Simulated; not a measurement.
Single-point calculation of SiHCl3

SiHCl3 (molecule in a box, 5 atoms in the cell), computed with DFT PBE+D3(BJ), scalar-relativistic, plane waves, PAW, no spin polarisation.

The structure derives from an entry of the Crystallography Open Database. It belongs to a series of runs on one base structure; here: the molecular layer at its places in the relaxed adsorbed structure. Figures and captions count atoms from 1; the log counts them from 0 in places.

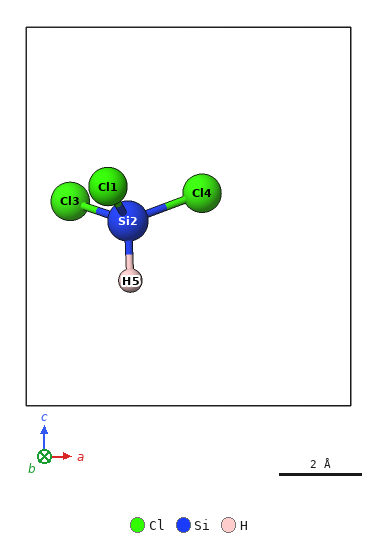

*The structure (ball-and-stick view of the cell of the calculation, with the vacuum cut short, along the b axis; atoms are numbered from 1 in the order of the input).*

Results in brief:

| quantity | value |
| --- | --- |
| outcome | converged |
| electrons treated | 26 |
| free energy | −3895.0830 eV |
| Fermi energy | −4.317 eV |
| gap on the k-point mesh | 6.35 eV |
| largest force (length of the vector) | 0.039 eV/Å |
| hardware | 4 threads of Intel Xeon @ 2.90GHz (Ice Lake), 12 GiB of memory available, shared host |
| wall time | 5.5 s (CPU time 19 s) |
| peak memory | 1.6 GiB |

Input:
```yaml
crystal:
  lattice:
    - [9.2158675514, 0.0, 0.0]
    - [-4.6079337757, 7.9811754174, 0.0]
    - [0.0, 0.0, 24.8714527162]
  atoms:
    - { symbol: Cl, position: [0.2516555967, -0.0523074696, 0.6564099489] }
    - { symbol: Si, position: [0.3131299008, 0.1730733004, 0.6223089169] }
    - { symbol: Cl, position: [0.1352316724, 0.2351046564, 0.641673627] }
    - { symbol: Cl, position: [0.5417715495, 0.3545290819, 0.6497679683] }
    - { symbol: H, position: [0.3206536969, 0.159712389, 0.5633474279] }
basis:
  ecutwfc: 420
kpoints:
  mp_grid: { grid: [2, 2, 1] }
hamiltonian:
  xc: pbe
  dispersion: d3bj
scf:
  occupations: { method: gaussian, width: 0.05 }
output:
  forces: true
  eigenvalues: true
  write_density: true
  volumetric_format: npy
efield:
  axis: 3
  dipole_correction: true
  ramp_width: 0.04
```

Run as:
```bash
dft run input.yaml --threads 4 --pin off --max-ram 10240MiB --backend cpu --events-out ev --progress --plain --runs-dir out
```

The program's output:
```
Engine: dft, x86_64-unknown-linux-gnu
Pseudopotentials: kind: paw
Pseudopotential: Cl, paw, valence charge 7, recommended cutoff 420 eV (normal), Cl.paw
Pseudopotential: Si, paw, valence charge 4, recommended cutoff 420 eV (normal), Si.paw
Pseudopotential: H, paw, valence charge 1, recommended cutoff 420 eV (normal), H.paw
Functional definition: PBE
  parameter kappa = 0.804
  parameter beta = 0.06672455060314922
  exchange = pbe_x(kappa = kappa, mu = beta*pi^2/3)
  correlation = pbe_c(beta = beta)
Crystal: 5 atoms, lattice volume = 1829.381 Å³
Basis set: ecut = 420 eV, 35903 PW (Γ), exchange–correlation on 128×128×360 points (8 copies of the dense FFT grid, shifted against one another)
Bands: 18, of which v1, the nominal top of the filled ones, is band 13 counted from 1 (12 counted from 0)
Symmetry: 1 space group operations
Space group: P1 (ITA 1), of the structure as read, at distance tolerance 1.2e-4 Å
k-points: 4
Non-local potential: Cl, projectors of the file, l = 0: 2, l = 1: 2, l = 2: 2
Non-local potential: Si, projectors of the file, l = 0: 2, l = 1: 2, l = 2: 2
Non-local potential: H, projectors of the file, l = 0: 2, l = 1: 1
PAW form: soft (Blöchl's): semilocal exchange-correlation on the pseudo side does not see the compensation charge
PAW one-centre angular grid: Cl, 110 points (default); XC on 64 Gauss nodes
PAW one-centre angular grid: Si, 110 points (default); XC on 64 Gauss nodes
PAW one-centre angular grid: H, 110 points (default); XC on 64 Gauss nodes
Initial density: superposition of atomic densities (neutral atoms: chi_scale 0, normalization atom), corrected by the library's trained network
Initial wavefunctions: pseudopotential atomic-orbital guess
Functional: x = pbe(κ = 0.804, μ = 0.2195149727645171), c = pbe(β = 0.06672455060314922)
SCF iter   1: F=—  HF=-3895.082689 eV  |F-HF|=—  |Δ(HF+E_count)|=         —  Δρ=5.51e-4  dr2=2.05e-2  ethr=1.77e-3  p=-0.089 e·Å  D=-8.75e-3 V/Å  ΔV_dip=0.22 eV  dr2_dipole=5.29e-4  V_vac-E_F(+/−)=4.86/4.64 eV  ⟨swp⟩=10.2  Hψ=591  notcnv=0
efield: sawtooth ramp at fractional position 0.0899 (placed from the atoms, in the widest stretch of the axis that holds none; the zero of the levels goes with the place), width 0.0400; the density the first Hamiltonian is built on has a dipole p = -0.089 e·Å; the dipole correction subtracts the counter field D = -8.75e-3 V/Å, which shifts the + side's vacuum level by +0.22 eV against the − side's; the planar-averaged density in the ramp window peaks in size at 1.3e-7 e/Å³
preconditioner: auto → Resta (q_TF=auto, 1.343 Å⁻¹)  ε∞=1.2  [insulator: Δε(μ)=6.374 eV  Ē_g=8.878 eV  σ=0.050 eV  W_gap=1.00  n_scr=64 (ndim 8)  ℏωp=3.9 eV  f_vac=0.879  D(μ)=0.00/eV (n_scr^D=0)  ε∞_Penn≈1.2  vacuum switching on, ρ_ref=5.7e-3 e/Å³]
SCF iter   2: F=—  HF=-3895.084872 eV  |F-HF|=—  |Δ(HF+E_count)|=   2.18e-3  Δρ=5.03e-4  dr2=1.13e-2  ethr=7.89e-5  p=-0.137 e·Å  D=-1.36e-2 V/Å  ΔV_dip=0.34 eV  dr2_dipole=2.65e-5  V_vac-E_F(+/−)=4.96/4.62 eV  ⟨swp⟩=3.2  Hψ=186  notcnv=0  defer=4
SCF iter   3: F=—  HF=-3895.082047 eV  |F-HF|=—  |Δ(HF+E_count)|=   2.83e-3  Δρ=1.41e-4  dr2=5.43e-4  ethr=4.33e-5  p=-0.128 e·Å  D=-1.27e-2 V/Å  ΔV_dip=0.32 eV  dr2_dipole=3.05e-6  V_vac-E_F(+/−)=4.95/4.63 eV  ⟨swp⟩=2.0  Hψ=100  notcnv=0  defer=4
SCF iter   4: F=—  HF=-3895.082847 eV  |F-HF|=—  |Δ(HF+E_count)|=   8.00e-4  Δρ=5.67e-5  dr2=1.45e-4  ethr=2.09e-6  p=-0.135 e·Å  D=-1.34e-2 V/Å  ΔV_dip=0.33 eV  dr2_dipole=2.33e-6  V_vac-E_F(+/−)=4.97/4.64 eV  ⟨swp⟩=3.0  Hψ=158  notcnv=0  defer=4
SCF iter   5: F=—  HF=-3895.082909 eV  |F-HF|=—  |Δ(HF+E_count)|=   6.20e-5  Δρ=2.16e-5  dr2=2.66e-5  ethr=5.59e-7  p=-0.138 e·Å  D=-1.36e-2 V/Å  ΔV_dip=0.34 eV  dr2_dipole=4.54e-7  V_vac-E_F(+/−)=4.97/4.63 eV  ⟨swp⟩=3.0  Hψ=119  notcnv=0  defer=4
SCF iter   6: F=—  HF=-3895.083015 eV  |F-HF|=—  |Δ(HF+E_count)|=   1.06e-4  Δρ=8.00e-6  dr2=3.06e-6  ethr=1.02e-7  p=-0.139 e·Å  D=-1.37e-2 V/Å  ΔV_dip=0.34 eV  dr2_dipole=4.02e-8  V_vac-E_F(+/−)=4.98/4.63 eV  ⟨swp⟩=2.5  Hψ=105  notcnv=0  defer=4
SCF iter   7: F=—  HF=-3895.083016 eV  |F-HF|=—  |Δ(HF+E_count)|=   3.64e-7  Δρ=2.07e-6  dr2=1.94e-7  ethr=1.18e-8  p=-0.139 e·Å  D=-1.38e-2 V/Å  ΔV_dip=0.34 eV  dr2_dipole=1.22e-9  V_vac-E_F(+/−)=4.98/4.63 eV  ⟨swp⟩=2.0  Hψ=101  notcnv=0  defer=4
SCF iter   8: F=-3895.083016 eV  HF=-3895.083016 eV  |F-HF|=3.66e-9  |Δ(HF+E_count)|=   4.01e-8  Δρ=4.30e-7  dr2=5.52e-9  ethr=3.85e-10  p=-0.139 e·Å  D=-1.38e-2 V/Å  ΔV_dip=0.34 eV  dr2_dipole=1.12e-12  V_vac-E_F(+/−)=4.98/4.63 eV  ⟨swp⟩=17.0  Hψ=449  notcnv=0
SCF 1 converged in 8 iterations: F = -3895.083016 eV  dr2 = 5.52e-9
  greatest PAW one-centre occupation: 0.910 electrons in one spin orbital (limit 2), on the Cl atom at site 0 (counted from 0), in its partial waves of l = 0
```

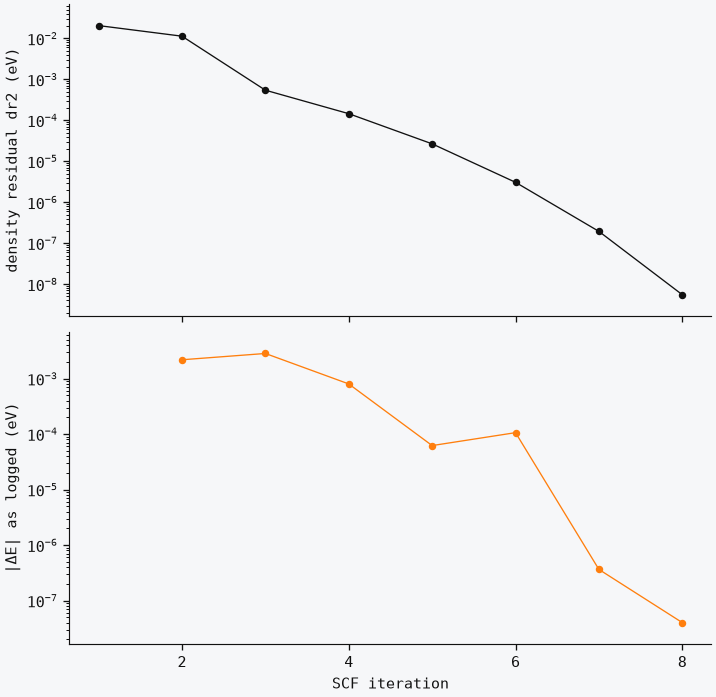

*Convergence of the self-consistent field: density residual dr2 and size of the energy change against the SCF iteration.*

The residual falls at every step.

```
SCF converged after 8 iterations
Free energy (F): -3895.083016 eV
Harris-Foulkes:  -3895.083016 eV  (|F-HF|=3.66e-9)
Internal energy: -3895.083016 eV  (E = F + TS)
E sigma→0 (E₀):  -3895.083016 eV
Fermi energy:    -4.317450 eV
Dipole field:    D = -0.013769 V/Å  (p = -0.139203 e·Å, saw-weighted, corrected)
Work function:   Φ+ = 4.9763 eV   Φ− = 4.6338 eV
Levels:          The Fermi level and band energies are counted from a zero that moves with the ramp; work functions are not
--- Per-component energies (eV) ---
  E_band       = -307.851792
  E_kinetic    = 537.522045
  E_local      = -4725.961738  (includes V_loc(G=0)·N_el)
  E_nonlocal   = 111.591428
  E_hartree    = 2092.431608
  E_xc         = -384.302675
  E_vxc        = -422.610389  (∫ρ·V_xc dr)
  E_paw        = -2490.982583  (= ΣΔE_a)
  E_vpaw       = 6.458139  (= ΣTr[D̂ρ^β])
  E_aug_tail   = -0.000976  (compensation charges beyond the density's cutoff)
  E_efield     = 0.000958  (sawtooth field / dipole correction)
  E_vefield    = 0.286396  (∫n·V_field dr)
  E_ewald      = 964.802921
  E_disp       = -0.184005  (pairwise vdW)
  E_smearing   = -0.000000  (= −TS)
  E_closure    = 0.000000  (closes the sum)
  Σ components = -3895.083016   (vs F -3895.083016, Δ=0.00e0)
--- Forces (eV/Å), atoms counted from 1 ---
  atom   1  Cl     0.00717642     0.01848094     0.00191321
  atom   2  Si    -0.01792792     0.00129763     0.03462870
  atom   3  Cl     0.02942441    -0.00205926    -0.01356703
  atom   4  Cl    -0.00867546    -0.02009256     0.00380604
  atom   5  H     -0.01002183     0.00239590    -0.02677508
  max |Σ_I F_I| component: 2.44e-5 eV/Å
--- Band table (eV) ---
  k-point 0: bands = ["-21.3869", "-20.5176", "-20.5106", "-13.2753", "-10.2285", "-10.2219", "-10.0871", "-8.3727", "-8.3665", "-7.8587", "-7.8531", "-7.7468", "-7.4931", "-1.1420", "-0.3860", "-0.3634", "-0.3488", "0.2735"]
  k-point 1: bands = ["-21.3867", "-20.5177", "-20.5107", "-13.2740", "-10.2286", "-10.2225", "-10.0852", "-8.3749", "-8.3671", "-7.8661", "-7.8553", "-7.7455", "-7.4937", "-0.9863", "-0.4819", "-0.3675", "0.0448", "0.5175"]
  k-point 2: bands = ["-21.3867", "-20.5178", "-20.5106", "-13.2740", "-10.2307", "-10.2200", "-10.0850", "-8.3751", "-8.3683", "-7.8658", "-7.8553", "-7.7455", "-7.4937", "-0.9890", "-0.4928", "-0.3857", "0.0482", "0.5309"]
  k-point 3: bands = ["-21.3867", "-20.5176", "-20.5108", "-13.2741", "-10.2283", "-10.2225", "-10.0853", "-8.3724", "-8.3700", "-7.8612", "-7.8596", "-7.7457", "-7.4938", "-0.9897", "-0.5069", "-0.3541", "0.0453", "0.4774"]
```

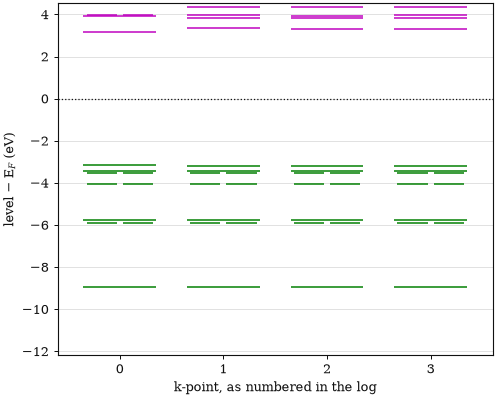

*Kohn–Sham levels near the Fermi level (dotted) at the few k-points that the log prints; levels within 0.02 eV of each other stand side by side.*

Among these points the highest filled and lowest empty levels are 6.35 eV apart, which is the gap on the mesh.
